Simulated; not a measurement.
System: Te₂Mo, space group P6_3/mmc (No. 194).

Starting cell:
```
CELL_PARAMETERS angstrom
3.49640 0.00000 0.00000
-1.74820 3.02797 0.00000
0.00000 0.00000 13.70084
ATOMIC_POSITIONS crystal
Te 0.33333 0.66667 0.61734
Te 0.66667 0.33333 0.11734
Te 0.33333 0.66667 0.88266
Te 0.66667 0.33333 0.38266
Mo 0.33333 0.66667 0.25000
Mo 0.66667 0.33333 0.75000
```

Computed with an electronic-structure code: homogeneous strain of a crystal along one Voigt pattern with engineering shear, fractional coordinates fixed, by plane-wave density functional theory with PAW datasets, free energies less that of the undisturbed cell; scalar-relativistic. Level: PBE with D3(BJ), no spin polarisation.

wave cutoff 420 eV; k mesh 12×12×2; occupations Gaussian; smearing width 0.05 eV; k shift (0, 0, 0) (mesh steps); start relaxed; strain pattern (0, 0, 0, 0, 0, 1) (xx yy zz yz xz xy with engineering shear).

Predict the energy change and tensile stress summed over the strain pattern against strain. The strain takes the values −0.1500, −0.0750, 0.0000, 0.1125.

The energy rises on both sides of the starting structure, which is therefore a minimum along this path. The energy change is 101 meV/atom at strain −0.1500 and 57 meV/atom at 0.1125; the lowest computed point is at strain 0.0000 (0 meV/atom), and no other minimum shows among the points. The tensile stress summed over the strain pattern rises from −8.7 GPa at strain −0.1500 to 6.6 GPa at 0.1125, and changes sign near 0.00.

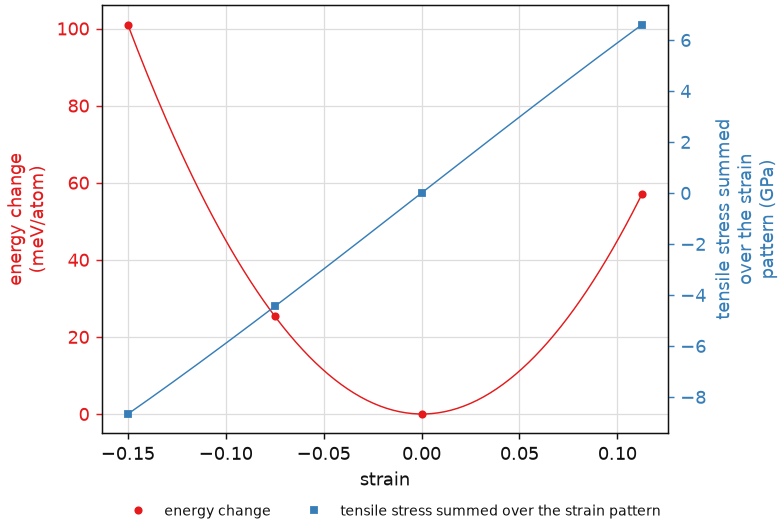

Cost: 4 of the runs behind this (PBE+D3(BJ) single point; inputs of 6 atoms) needed 8.8 to 73 s of wall time each, on 1 to 2 threads of Arm Neoverse V1 or Intel Xeon Platinum 8259CL (Skylake/Cascade Lake). Launch command of the longest: `dft run input.yaml --threads 1 --pin off --max-ram 2560MiB --backend cpu --events-out ev --progress --plain --runs-dir out`. The hosts were shared, and the program was a development build.
